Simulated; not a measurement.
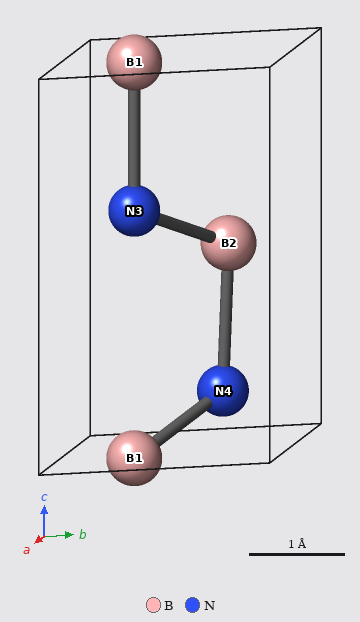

Figure 1. The input geometry (ball-and-stick view of the cell of the calculation, seen slightly off an axis; atoms are numbered from 1 in the order of the input). Near neighbours in the crystal (not all of them lie inside the picture): B has 4 N at 1.53 to 1.62 Å; N has 4 B at 1.53 to 1.62 Å.

# Run report: BN, single-point calculation

The run: single-point calculation of BN (P1, 4 atoms in the cell). Method and program: DFT PBE, scalar-relativistic, plane waves, PAW, no spin polarisation.

The structure derives from a Materials Project entry. It belongs to a series of runs on one base structure; here: atom 4 moved 0.06 A. Figures and captions count atoms from 1; the log counts them from 0 in places.

## Input file
```yaml
crystal:
  lattice:
    - [2.5545800962, 0.0, 0.0]
    - [-1.2772900481, 2.2123312593, 0.0]
    - [0.0, 0.0, 4.2245145363]
  atoms:
    - { symbol: B, position: [0.668124713, 0.3397472525, 0.9993510611] }
    - { symbol: B, position: [0.3347913797, 0.6730805859, 0.4993510611] }
    - { symbol: "N", position: [0.668124713, 0.3397472525, 0.6247393515] }
    - { symbol: "N", position: [0.3289591943, 0.6474249091, 0.1265585262] }
basis:
  ecutwfc: 420
kpoints:
  mp_grid: { grid: [12, 12, 6] }
hamiltonian:
  xc: pbe
scf:
  occupations: { method: gaussian, width: 0.05 }
output:
  forces: true
  stress: true
  eigenvalues: true
```

Run as:
```bash
dft run input.yaml --threads 1 --pin off --max-ram 2560MiB --backend cpu --events-out ev --progress --plain --runs-dir out
```

## Output
```
Engine: dft, aarch64-unknown-linux-gnu
Pseudopotentials: kind: paw
Pseudopotential: B, paw, valence charge 3, recommended cutoff 420 eV (normal), B.paw
Pseudopotential: N, paw, valence charge 5, recommended cutoff 420 eV (normal), N.paw
Functional definition: PBE
  parameter kappa = 0.804
  parameter beta = 0.06672455060314922
  exchange = pbe_x(kappa = kappa, mu = beta*pi^2/3)
  correlation = pbe_c(beta = beta)
Crystal: 4 atoms, lattice volume = 23.875 Å³
Basis set: ecut = 420 eV, 465 PW (Γ), exchange–correlation on 36×36×60 points (8 copies of the dense FFT grid, shifted against one another)
Bands: 12, of which v1, the nominal top of the filled ones, is band 8 counted from 1 (7 counted from 0)
Symmetry: 1 space group operations
Space group: P1 (ITA 1), of the structure as read, at distance tolerance 2.9e-5 Å
k-points: 436 of 864 (time reversal used)
Non-local potential: B, projectors of the file, l = 0: 2, l = 1: 2, l = 2: 1
Non-local potential: N, projectors of the file, l = 0: 2, l = 1: 2, l = 2: 1
PAW form: soft (Blöchl's): semilocal exchange-correlation on the pseudo side does not see the compensation charge
PAW one-centre angular grid: B, 110 points (default); XC on 64 Gauss nodes
PAW one-centre angular grid: N, 110 points (default); XC on 64 Gauss nodes
Initial density: superposition of atomic densities (neutral atoms: chi_scale 0, normalization atom), corrected by the library's trained network
Initial wavefunctions: pseudopotential atomic-orbital guess
Functional: x = pbe(κ = 0.804, μ = 0.2195149727645171), c = pbe(β = 0.06672455060314922)
SCF iter   1: F=—  HF=-1084.440062 eV  |F-HF|=—  |Δ(HF+E_count)|=         —  Δρ=2.74e-3  dr2=9.03e-4  ethr=1.77e-3  ⟨swp⟩=5.5  Hψ=27914  notcnv=0
preconditioner: auto → none  [insulator: Δε(μ)=4.935 eV  Ē_g=17.493 eV  σ=0.050 eV  W_gap=1.00  n_scr=2 (ndim 8)  ℏωp=30.4 eV  f_vac=0.000  D(μ)=0.00/eV (n_scr^D=0)  ε∞_Penn≈4.0]
SCF iter   2: F=—  HF=-1084.440232 eV  |F-HF|=—  |Δ(HF+E_count)|=   1.70e-4  Δρ=9.95e-4  dr2=1.11e-4  ethr=5.64e-6  ⟨swp⟩=2.3  Hψ=12046  notcnv=0
SCF iter   3: F=—  HF=-1084.440344 eV  |F-HF|=—  |Δ(HF+E_count)|=   1.12e-4  Δρ=4.86e-4  dr2=1.64e-5  ethr=6.96e-7  ⟨swp⟩=2.9  Hψ=9445  notcnv=0
SCF iter   4: F=—  HF=-1084.440402 eV  |F-HF|=—  |Δ(HF+E_count)|=   5.81e-5  Δρ=5.59e-5  dr2=3.58e-7  ethr=1.03e-7  ⟨swp⟩=2.0  Hψ=8402  notcnv=0
iter 5 did not close the SCF: its close was put off for the readings that it lacked (scf_convergence_deferred on its scf_iter line)
SCF iter   5: F=-1084.440403 eV  HF=-1084.440403 eV  |F-HF|=2.72e-9  |Δ(HF+E_count)|=   5.70e-7  Δρ=9.35e-6  dr2=1.94e-8  ethr=2.24e-9  ⟨swp⟩=2.0  Hψ=8716  notcnv=0
SCF iter   6: F=-1084.440403 eV  HF=-1084.440403 eV  |F-HF|=2.79e-9  |Δ(HF+E_count)|=   7.11e-9  Δρ=3.50e-6  dr2=4.58e-9  ethr=1.21e-10  ⟨swp⟩=2.0  Hψ=18280  notcnv=0
SCF 1 converged in 6 iterations: F = -1084.440403 eV  dr2 = 4.58e-9
  greatest PAW one-centre occupation: 0.787 electrons in one spin orbital (limit 2), on the N atom at site 3 (counted from 0), in its partial waves of l = 0
SCF converged after 6 iterations
Free energy (F): -1084.440403 eV
Harris-Foulkes:  -1084.440403 eV  (|F-HF|=2.79e-9)
Internal energy: -1084.440403 eV  (E = F + TS)
E sigma→0 (E₀):  -1084.440403 eV
Fermi energy:    13.860377 eV
--- Per-component energies (eV) ---
  E_band       = 51.028525
  E_kinetic    = 370.199699
  E_local      = -354.777122  (includes V_loc(G=0)·N_el)
  E_nonlocal   = 113.087032
  E_hartree    = 99.717469
  E_xc         = -186.648521
  E_vxc        = -232.140894  (∫ρ·V_xc dr)
  E_paw        = -412.800581  (= ΣΔE_a)
  E_vpaw       = -44.775498  (= ΣTr[D̂ρ^β])
  E_aug_tail   = 0.000204  (compensation charges beyond the density's cutoff)
  E_ewald      = -713.218582
  E_smearing   = -0.000000  (= −TS)
  E_closure    = -0.000000  (closes the sum)
  Σ components = -1084.440403   (vs F -1084.440403, Δ=0.00e0)
--- Forces (eV/Å), atoms counted from 1 ---
  atom   1  B      0.41039555    -0.98067445     0.02579739
  atom   2  B      0.08879292    -0.26925399     0.05403554
  atom   3  N      0.00930482    -0.02175018     0.11017300
  atom   4  N     -0.50849171     1.27167543    -0.19000784
  max |Σ_I F_I| component: 3.19e-6 eV/Å
--- Stress (GPa, compression-positive) ---
        1.900384      -0.654612      -0.429608
       -0.654610      -0.748904       0.611205
       -0.429605       0.611234       0.211763
  P = ⅓ Tr σ = 0.4544 GPa (4.544 kbar)
--- Band table (eV; the first three rows and the last of 436) ---
  k-point 0: bands = ["-9.1232", "-5.0157", "0.3348", "8.8000", "9.3007", "10.8194", "11.0547", "11.3841", "19.3306", "19.6376", "19.7629", "20.5372"]
  k-point 1: bands = ["-8.9584", "-5.5728", "1.1830", "8.9156", "9.4051", "9.9728", "10.8583", "11.2074", "19.4825", "19.8520", "20.1314", "20.5409"]
  k-point 2: bands = ["-8.4697", "-6.6514", "3.1138", "7.9127", "9.2467", "9.7080", "10.4014", "10.8081", "19.8816", "20.4000", "20.5285", "20.5981"]
  k-point 435: bands = ["-4.3343", "-4.3295", "1.1161", "1.1906", "7.3922", "7.4854", "7.6350", "7.8278", "17.6769", "17.8040", "20.9646", "21.2529"]
```

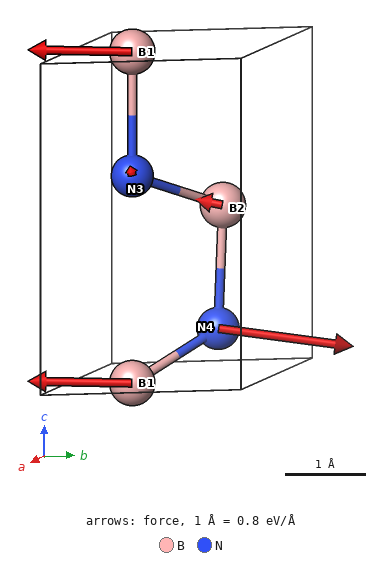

Figure 2. Forces on the atoms as red arrows (ball-and-stick view of the cell of the calculation, seen slightly off an axis; atoms are numbered from 1 in the order of the input). The largest act on N4 (1.38 eV/Å); B1 (1.06 eV/Å). The geometry is not a stationary point of this energy.

## Summary

```tsv
quantity	value
outcome	converged
space group (tolerance 0.01 Å)	P1 (1)
electrons treated	16
free energy	−1084.4404 eV
Fermi energy	13.860 eV
gap on the k-point mesh	4.95 eV
pressure	0.45 GPa
largest force (length of the vector)	1.383 eV/Å
hardware	1 thread of Arm Neoverse V2, 24 GiB of memory available, shared host
wall time	10 s
peak memory	0.41 GiB
```
